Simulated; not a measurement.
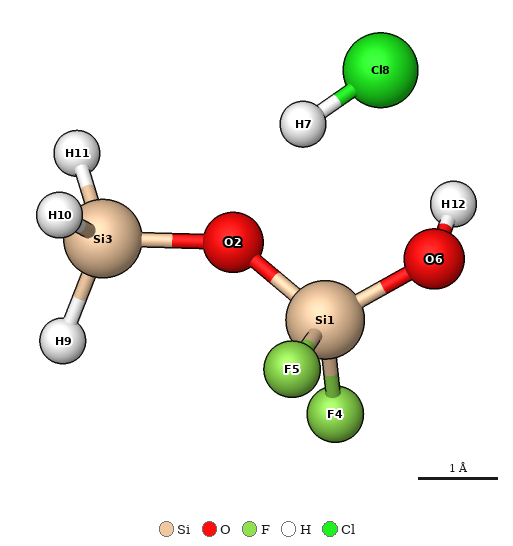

*The input geometry (ball-and-stick view, seen at a tilt; atoms are numbered from 1 in the order of the input).*

Bond lengths as drawn: Cl–H 1.29 Å, F–Si 1.57 to 1.58 Å, H–O 0.96 Å, H–Si 1.48 Å and O–Si 1.60 to 1.66 Å.

# Si2H5ClO2F2: single-point calculation

- system: Si2H5ClO2F2
- method: RKS PBE0-D4/def2-TZVPP

The geometry is the reactant side of a reaction. The reaction was set up to form Si1–Cl8 and O2–H7 and to break Si1–O2 and H7–Cl8 (atoms counted from 1 in the order of the input); sticks are drawn by distance alone. The geometry comes from this level: PBE0-D4/def2-TZVP.

**The input**
```yaml
crystal:
  periodic: [false, false, false]
  atoms:
    - {symbol: Si, position_ang: [0.598123, 1.241825, -0.281953]}
    - {symbol: O, position_ang: [-0.179722, -0.173150, -0.128543]}
    - {symbol: Si, position_ang: [-1.414343, -1.012146, -0.856916]}
    - {symbol: F, position_ang: [-0.348524, 2.379820, 0.261685]}
    - {symbol: F, position_ang: [0.841398, 1.554027, -1.804835]}
    - {symbol: O, position_ang: [2.016809, 1.226953, 0.462146]}
    - {symbol: H, position_ang: [0.473565, -1.036949, 1.564607]}
    - {symbol: Cl, position_ang: [1.182619, -1.150456, 2.638581]}
    - {symbol: H, position_ang: [-2.564168, -0.106515, -1.087344]}
    - {symbol: H, position_ang: [-0.933376, -1.573974, -2.139851]}
    - {symbol: H, position_ang: [-1.782920, -2.098191, 0.080222]}
    - {symbol: H, position_ang: [2.110439, 0.748855, 1.292098]}
basis:
  gaussian: {orbitals: def2-TZVPP}
hamiltonian: {xc: pbe0, dispersion: d4}
output: {orbitals: {seedname: orbitals}}
```

Machine: 4 CPU threads and a GPU, shared host.

Launch command:
```bash
dft run in.yaml --threads 4 --pin off --events-out ev --progress --plain --max-ram 46080MiB --backend cuda --devices 0, --max-vram 37GiB
```

**Output**
```
Functional definition: PBE0
  name "PBE0"
  cite "Adamo & Barone, J. Chem. Phys. 110, 6158 (1999) doi:10.1063/1.478522"
  cite "Perdew, Burke & Ernzerhof, Phys. Rev. Lett. 77, 3865 (1996) doi:10.1103/PhysRevLett.77.3865"
  parent pbe
  parameter a = 0.25
  parameter kappa = 0.804
  parameter beta = 0.06672455060314922
  exchange = (1 - a)*pbe_x(kappa = kappa, mu = beta*pi^2/3) + a*exact_x
  correlation = pbe_c(beta = beta)
1816 factors; their error is unknown
mean field evaluation 1: about -37871.2123 eV, gradient 7.9e1 eV
mean field evaluation 2: about -37860.8618 eV, gradient 1.1e2 eV
mean field evaluation 4: about -37880.0261 eV, gradient 5.2e0 eV
mean field evaluation 8: about -37880.0611 eV, gradient 1.0e-1 eV
mean field evaluation 16: about -37880.1569 eV, gradient 1.7e-4 eV
mean field -37880.15686076 eV, -1392.0700885403 hartree, gradient 5.1e-5 eV, S^2 0.000000; 0 other end points of the search recorded, 0 dependent functions left out
reference -37880.15689588 eV, -1392.0700898309 hartree; 42, 42 occupied and 278, 278 virtual orbitals, 1816 factors
Total energy: -37880.43629931 eV, -1392.0803577176 hartree
```

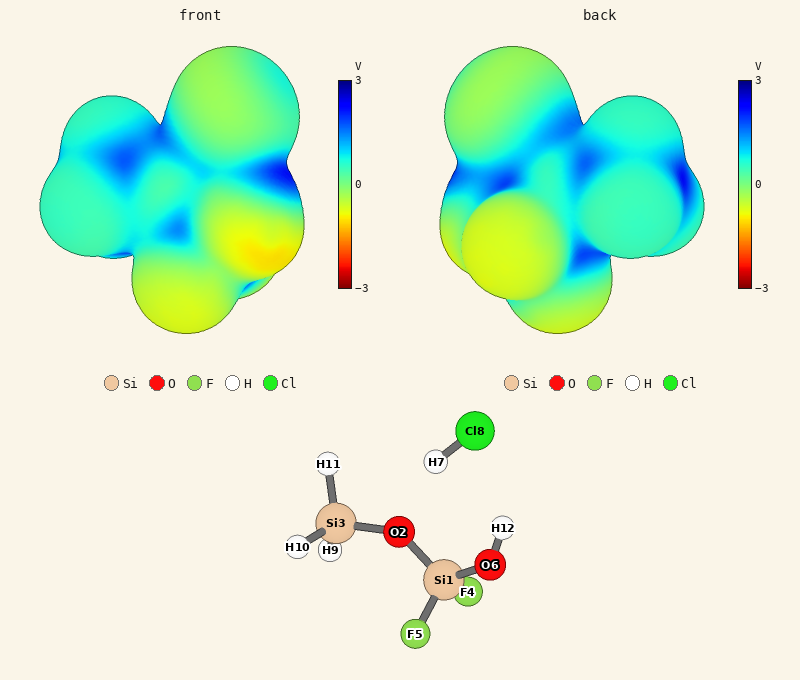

*The electrostatic potential painted on the density surface at 0.002 e/bohr³, seen at a tilt and from behind; the colour scale runs from red (negative) to blue (positive). The bare structure is drawn below in the same view.*

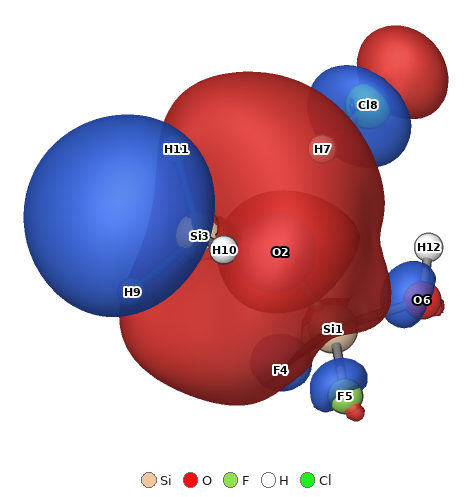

*The LUMO at ±0.06 Å⁻³ᐟ² (blue and red are the two phases), seen at an oblique angle.*

It lies mainly on Si3 (45 %), Si1 (10 %) and O2 (10 %). Its energy is −0.60 eV.

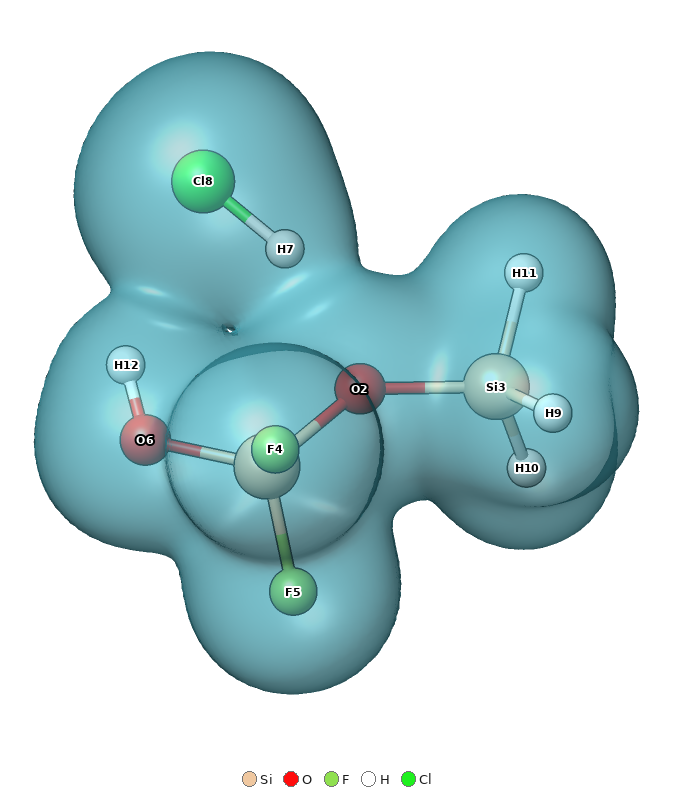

*Isosurface of the total electron density at 0.05 e/Å³ (cyan), seen at an oblique angle.*

At this value the surface is in one piece. On the grid the lowest density along these lines, outside the cores, is 0.16 e/Å³ (O···H, 2.01 Å), 1.1 e/Å³ (Si–F, 1.57 Å), 1.1 e/Å³ (Si–O, 1.60 Å) and 2.4 e/Å³ (O–H, 0.96 Å).

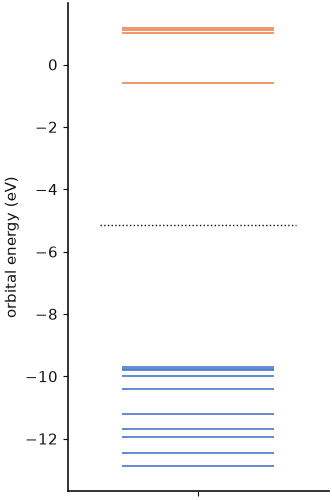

*Orbital energies near the frontier; the dotted line parts filled from empty levels, and levels within 0.02 eV of each other stand side by side.*

Highest filled −9.71 eV, lowest empty −0.60 eV, 9.11 eV apart.

**Summary**

```json
{"quantity": "outcome", "value": "converged"}
{"quantity": "total energy", "value": "−37880.4363 eV"}
{"quantity": "mean-field energy", "value": "−37880.1569 eV"}
{"quantity": "dispersion energy", "value": "−0.2794 eV"}
{"quantity": "SCF solution under orbital rotations", "value": "stable"}
{"quantity": "HOMO", "value": "−9.71 eV"}
{"quantity": "LUMO", "value": "−0.60 eV"}
{"quantity": "wall time", "value": "5.5 s (CPU time 5.8 s)"}
{"quantity": "peak memory", "value": "0.88 GiB"}
```

Hardware: one NVIDIA H100 GPU, with 4 threads of AMD EPYC 7R13. The machine and GPU were shared with other jobs. The program was a development build.
